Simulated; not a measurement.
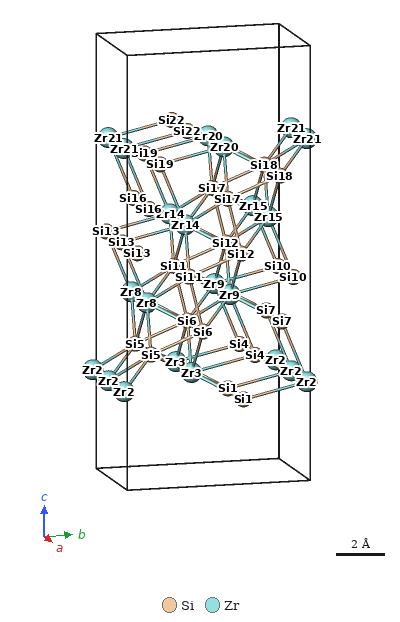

The structure as given in the input (ball-and-stick view of the 2 × 1 repeat of the cell, with the vacuum cut short, seen slightly off an axis; atoms are numbered from 1 in the order of the input). An atom can appear more than once, as a periodic image.

## Zr$_{4}$Si$_{7}$: single-point calculation (part 1 of 2)

- system: Zr$_{4}$Si$_{7}$ (slab, 22 atoms in the cell)
- method: DFT PBEsol, scalar-relativistic, plane waves, PAW, no spin polarisation

The structure derives from an entry of the Crystallography Open Database. It belongs to a series of runs on one base structure; here: (0 2 1) slab cut from the bulk. Figures and captions count atoms from 1; the log counts them from 0 in places.

The input
```yaml
crystal:
  lattice:
    - [3.6742585519, 0.0, 0.0]
    - [-1.837129276, 8.1494308045, 0.0]
    - [0.0, 0.0, 26.4348338123]
  atoms:
    - { symbol: Si, position: [0.8253190526, 0.6506381052, 0.2837165557] }
    - { symbol: Zr, position: [0.9918710435, 0.9837420869, 0.3095502643] }
    - { symbol: Zr, position: [0.2094734175, 0.4189468349, 0.3195798725] }
    - { symbol: Si, position: [0.3760254083, 0.7520508167, 0.3454135811] }
    - { symbol: Si, position: [0.5827460304, 0.1654920608, 0.3588119455] }
    - { symbol: Si, position: [0.719270661, 0.438541322, 0.393941479] }
    - { symbol: Si, position: [0.9259912831, 0.8519825661, 0.4073398434] }
    - { symbol: Zr, position: [0.0925432739, 0.1850865479, 0.4331735521] }
    - { symbol: Zr, position: [0.3101456479, 0.6202912959, 0.4432031602] }
    - { symbol: Si, position: [0.4766976388, 0.9533952776, 0.4690368688] }
    - { symbol: Si, position: [0.6834182609, 0.3668365218, 0.4824352333] }
    - { symbol: Si, position: [0.8199428915, 0.6398857829, 0.5175647667] }
    - { symbol: Si, position: [0.0266635135, 0.0533270271, 0.5309631312] }
    - { symbol: Zr, position: [0.1932155044, 0.3864310088, 0.5567968398] }
    - { symbol: Zr, position: [0.4108178784, 0.8216357568, 0.5668264479] }
    - { symbol: Si, position: [0.5773698693, 0.1547397385, 0.5926601566] }
    - { symbol: Si, position: [0.7840904914, 0.5681809827, 0.606058521] }
    - { symbol: Si, position: [0.9206151219, 0.8412302438, 0.6411880545] }
    - { symbol: Si, position: [0.127335744, 0.254671488, 0.6545864189] }
    - { symbol: Zr, position: [0.2938877349, 0.5877754697, 0.6804201275] }
    - { symbol: Zr, position: [0.5114901089, 0.0229802178, 0.6904497357] }
    - { symbol: Si, position: [0.6780420997, 0.3560841995, 0.7162834443] }
basis:
  ecutwfc: 420
kpoints:
  mp_grid: { grid: [10, 5, 1] }
hamiltonian:
  xc: pbesol
scf:
  occupations: { method: gaussian, width: 0.1 }
output:
  forces: true
  stress: true
  eigenvalues: true
  write_density: true
  write_potential: true
  elf: true
  volumetric_format: npy
efield:
  axis: 3
  dipole_correction: true
  ramp_width: 0.04
```

Run on 2 threads of Arm Neoverse V1, 24 GiB of memory available, shared host.

Launched with:
```bash
dft run input.yaml --threads 2 --pin off --max-ram 5120MiB --backend cpu --events-out ev --progress --plain --runs-dir out
```

The program's output
```
Warning: crystal.symmetry: narrowed to the stabiliser of the k-point mesh — unitary ops 2 → 1; excluded 1 operation that carries a point of the 10×5×1 mesh (shift [0, 0, 0]) off the mesh (the run samples exactly the mesh kpoints.mp_grid names, as under crystal.symmetry.detect: false, and its converged state has the mesh's symmetry, not the crystal's; ε∞, the Born charges and the force constants of a linear response (`dielectric:` by the response, `phonons.method: dfpt`) are averaged over those of the crystal's operations that the state keeps within a tolerance, where `mesh_tensors`, `unaveraged_element` or `gamma_mean_max_change_ev_ang2` stands beside them; a row that `dielectric.field_direction` solves alone is averaged likewise, with nothing beside; a Γ-centred mesh of equal divisions is mapped onto itself by every operation and keeps the whole group, as does a half-shifted one under kpoints.further_shifts: images)
Engine: dft, aarch64-unknown-linux-gnu
Pseudopotentials: kind: paw
Pseudopotential: Si, paw, valence charge 4, recommended cutoff 420 eV (normal), Si.paw
Pseudopotential: Zr, paw, valence charge 12, recommended cutoff 420 eV (normal), Zr.paw
Functional definition: PBEsol
  exchange = pbesol_x
  correlation = pbesol_c
Crystal: 22 atoms, lattice volume = 791.541 Å³
Basis set: ecut = 420 eV, 15437 PW (Γ), exchange–correlation on 50×120×360 points (8 copies of the dense FFT grid, shifted against one another)
Bands: 98, of which v1, the nominal top of the filled ones, is band 76 counted from 1 (75 counted from 0)
Symmetry: 1 space group operations
k-points: 26 of 50 (time reversal used)
Non-local potential: Si, projectors of the file, l = 0: 2, l = 1: 2, l = 2: 2
Non-local potential: Zr, projectors of the file, l = 0: 3, l = 1: 2, l = 2: 2, l = 3: 2
PAW form: soft (Blöchl's): semilocal exchange-correlation on the pseudo side does not see the compensation charge
PAW frozen core: Si, regenerated for the run's functional, and the local potential with it (the file was generated under x = pbe(κ = 0.804, μ = 0.2195149727645171), c = pbe(β = 0.06672455060314922))
PAW frozen core: Zr, regenerated for the run's functional, and the local potential with it (the file was generated under x = pbe(κ = 0.804, μ = 0.2195149727645171), c = pbe(β = 0.06672455060314922))
PAW one-centre angular grid: Si, 110 points (default); XC on 64 Gauss nodes
PAW one-centre angular grid: Zr, 590 points (default); XC on 64 Gauss nodes
Initial density: superposition of atomic densities (neutral atoms: chi_scale 0, normalization atom), corrected by the library's trained network
Initial wavefunctions: pseudopotential atomic-orbital guess
Functional: x = pbesol(κ = 0.804, μ = 0.12345679012345678), c = pbesol(β = 0.046)
SCF iter   1: F=—  HF=-41739.503877 eV  |F-HF|=—  |Δ(HF+E_count)|=         —  Δρ=3.37e-3  dr2=2.55e-1  ethr=1.77e-3  p=0.000 e·Å  D=8.76e-12 V/Å  ΔV_dip=-0.00 eV  dr2_dipole=1.01e-6  V_vac-E_F(+/−)=4.13/4.13 eV  ⟨swp⟩=8.4  Hψ=13250  notcnv=0
efield: sawtooth ramp at fractional position 0.9800 (placed from the atoms, in the widest stretch of the axis that holds none; the zero of the levels goes with the place), width 0.0400; the density the first Hamiltonian is built on has a dipole p = 0.000 e·Å; the dipole correction subtracts the counter field D = 8.76e-12 V/Å, which shifts the + side's vacuum level by -0.00 eV against the − side's; the planar-averaged density in the ramp window peaks in size at 4.1e-6 e/Å³
preconditioner: auto → LDOS  [metal: Δε(μ)=0.007 eV  Ē_g=5.855 eV  σ=0.100 eV  W_gap=0.04  n_scr=112 (ndim 8)  ℏωp=12.4 eV  f_vac=0.451  D(μ)=9.76/eV (n_scr^D=34)  β→1.0]
SCF iter   2: F=—  HF=-41739.511008 eV  |F-HF|=—  |Δ(HF+E_count)|=   7.13e-3  Δρ=1.95e-3  dr2=1.87e-1  ethr=1.68e-4  p=0.000 e·Å  D=4.82e-6 V/Å  ΔV_dip=-0.00 eV  dr2_dipole=2.02e-6  V_vac-E_F(+/−)=4.05/4.05 eV  ⟨swp⟩=2.1  Hψ=4262  notcnv=0  defer=318
SCF iter   3: F=—  HF=-41739.485996 eV  |F-HF|=—  |Δ(HF+E_count)|=   2.50e-2  Δρ=5.04e-4  dr2=1.01e-2  ethr=1.23e-4  p=0.000 e·Å  D=3.55e-7 V/Å  ΔV_dip=-0.00 eV  dr2_dipole=5.49e-8  V_vac-E_F(+/−)=4.06/4.06 eV  ⟨swp⟩=2.0  Hψ=3131  notcnv=0  defer=318
SCF iter   4: F=—  HF=-41739.484963 eV  |F-HF|=—  |Δ(HF+E_count)|=   1.03e-3  Δρ=1.36e-4  dr2=3.76e-4  ethr=6.68e-6  p=-0.000 e·Å  D=-2.07e-6 V/Å  ΔV_dip=0.00 eV  dr2_dipole=1.49e-8  V_vac-E_F(+/−)=4.05/4.05 eV  ⟨swp⟩=3.1  Hψ=3843  notcnv=0  defer=318
SCF iter   5: F=—  HF=-41739.485007 eV  |F-HF|=—  |Δ(HF+E_count)|=   4.40e-5  Δρ=5.38e-5  dr2=5.94e-5  ethr=2.47e-7  p=-0.000 e·Å  D=-3.75e-7 V/Å  ΔV_dip=0.00 eV  dr2_dipole=3.40e-10  V_vac-E_F(+/−)=4.05/4.05 eV  ⟨swp⟩=2.3  Hψ=3588  notcnv=0  defer=318
SCF iter   6: F=—  HF=-41739.484971 eV  |F-HF|=—  |Δ(HF+E_count)|=   3.67e-5  Δρ=2.11e-5  dr2=1.26e-5  ethr=3.91e-8  p=-0.000 e·Å  D=-5.10e-7 V/Å  ΔV_dip=0.00 eV  dr2_dipole=4.25e-11  V_vac-E_F(+/−)=4.05/4.05 eV  ⟨swp⟩=2.5  Hψ=4315  notcnv=0  defer=61
SCF iter   7: F=—  HF=-41739.484974 eV  |F-HF|=—  |Δ(HF+E_count)|=   2.89e-6  Δρ=9.18e-6  dr2=2.33e-6  ethr=8.28e-9  p=-0.000 e·Å  D=-8.32e-8 V/Å  ΔV_dip=0.00 eV  dr2_dipole=2.63e-11  V_vac-E_F(+/−)=4.05/4.05 eV  ⟨swp⟩=2.4  Hψ=3725  notcnv=0  defer=61
SCF iter   8: F=—  HF=-41739.484974 eV  |F-HF|=—  |Δ(HF+E_count)|=   1.48e-7  Δρ=3.59e-6  dr2=3.10e-7  ethr=1.53e-9  p=-0.000 e·Å  D=-2.51e-8 V/Å  ΔV_dip=0.00 eV  dr2_dipole=5.41e-11  V_vac-E_F(+/−)=4.05/4.05 eV  ⟨swp⟩=2.1  Hψ=3489  notcnv=0  defer=61
SCF iter   9: F=-41739.484974 eV  HF=-41739.484974 eV  |F-HF|=2.32e-9  |Δ(HF+E_count)|=   1.59e-7  Δρ=1.22e-6  dr2=2.45e-8  ethr=6.58e-11  p=-0.000 e·Å  D=-2.37e-8 V/Å  ΔV_dip=0.00 eV  dr2_dipole=1.16e-11  V_vac-E_F(+/−)=4.05/4.05 eV  ⟨swp⟩=25.0  Hψ=23443  notcnv=0
SCF 1 converged in 9 iterations: F = -41739.484974 eV  dr2 = 2.45e-8
  greatest PAW one-centre occupation: 0.996 electrons in one spin orbital (limit 2), on the Zr atom at site 1 (counted from 0), in its partial waves of l = 0
```

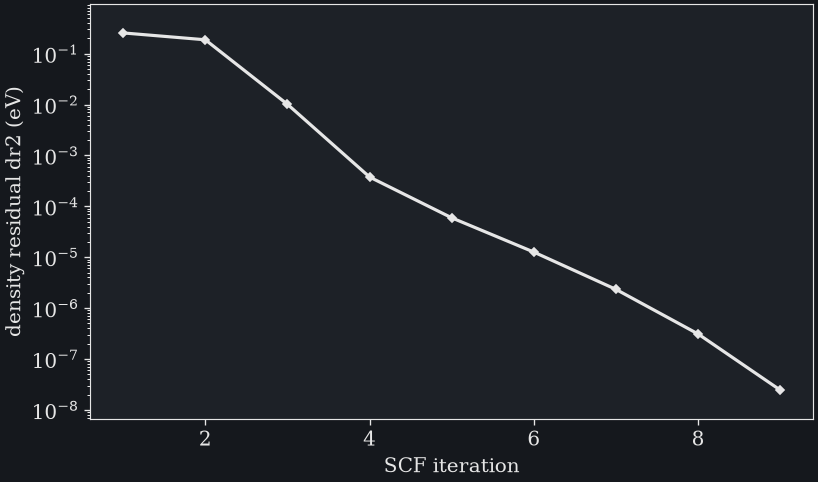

Convergence of the self-consistent field: density residual dr2 against the SCF iteration. The residual falls at every step.

```
WARN: The output density's exchange-correlation potential varies sharply where the density is thin. Do not read a vacuum level from v_tot or v_xc, or from such a field of the output density. On a cell that repeats whose density bears no net charge and no dipole along the vacuum's axis use v_es (v_loc + v_h of the components); under efield.dipole_correction with no amplitude use v_es + v_field, which holds any external_charges[].barrier, or the levels of the report's work_function block, which leave it out; under a non-zero efield.amplitude the vacuum is tilted and has no level; on a cell that repeats and bears such a dipole with no correction it is tilted too, and efield.dipole_correction with no amplitude gives each side of its ramp a level where efield: is served; in a cell that repeats whose density bears a net charge (total_charge, or a fill off its count) it is curved and has none; of a slab under crystal.periodic whose density bears no net charge use v_es, which has a level on each side, short of where the two are joined; of another it falls or rises all the way out and has none; of a slab beside external_charges read slab_vacuum_level instead, which it has where they leave it neutral. The grid or the basis barely resolves most such structure, and the values can differ between equally converged runs; as a rule a tighter scf.convergence.dr2_threshold does not remove it. Where the density itself ripples (under the LDA too) a higher basis.ecutwfc lessens it. The files hold the spikes' plane waves up to the density's cutoff. Files: v_tot_of_output_density and the like, and their columns of v_z.tsv (output.write_potential); v_xc_of_output_density and the like, and their columns of v_comp_z.tsv (output.write_potential_components). Measured: with its Gaussian average of σ = 0.25 Å subtracted twice, the exchange-correlation potential is over 0.1 eV at 335 of the grid points where the equally averaged density (valence and model cores) is under 1e-3 e/Å³, and 0.522 eV at the most among them, at an averaged density of 2.8e-8 e/Å³. The input density's (outcome.potential() and, of a run that writes arrays, v_tot and v_xc) is over 0.1 eV, so measured, at 1 points of its own thin density, 0.102 eV at the most. See output.write_potential in the manual, Limitations
SCF converged after 9 iterations
Free energy (F): -41739.484974 eV
Harris-Foulkes:  -41739.484974 eV  (|F-HF|=2.32e-9)
Internal energy: -41739.436483 eV  (E = F + TS)
E sigma→0 (E₀):  -41739.460729 eV
Entropy (-TS):   -0.048491 eV (-2.204 meV/atom)
Fermi energy:    3.830865 eV
Dipole field:    D = 0.000002 V/Å  (p = 0.000010 e·Å, saw-weighted, corrected)
Work function:   Φ+ = 4.0495 eV   Φ− = 4.0496 eV
Levels:          The Fermi level and band energies are counted from a zero that moves with the ramp; work functions are not
--- Per-component energies (eV) ---
  E_band       = -1848.860363
  E_kinetic    = 3244.742806
  E_local      = -93016.052449  (includes V_loc(G=0)·N_el)
  E_nonlocal   = 1012.154220
  E_hartree    = 44894.654843
  E_xc         = -2061.077014
  E_vxc        = -2193.909421  (∫ρ·V_xc dr)
  E_paw        = -30183.920055  (= ΣΔE_a)
  E_vpaw       = -685.094116  (= ΣTr[D̂ρ^β])
  E_aug_tail   = 0.000275  (compensation charges beyond the density's cutoff)
  E_efield     = 0.000000  (sawtooth field / dipole correction)
  E_vefield    = 0.000000  (∫n·V_field dr)
  E_ewald      = 34368.293279
  E_core_change = 1.767613  (= ΣΔE_core)
  E_smearing   = -0.048491  (= −TS)
  E_closure    = 0.000000  (closes the sum)
  Σ components = -41739.484974   (vs F -41739.484974, Δ=0.00e0)
```

The PBEsol single point behind this (22 atoms in its input) needed 3.4 min of wall time on 2 threads of Arm Neoverse V1. The machine was shared with other jobs. The program was a development build.
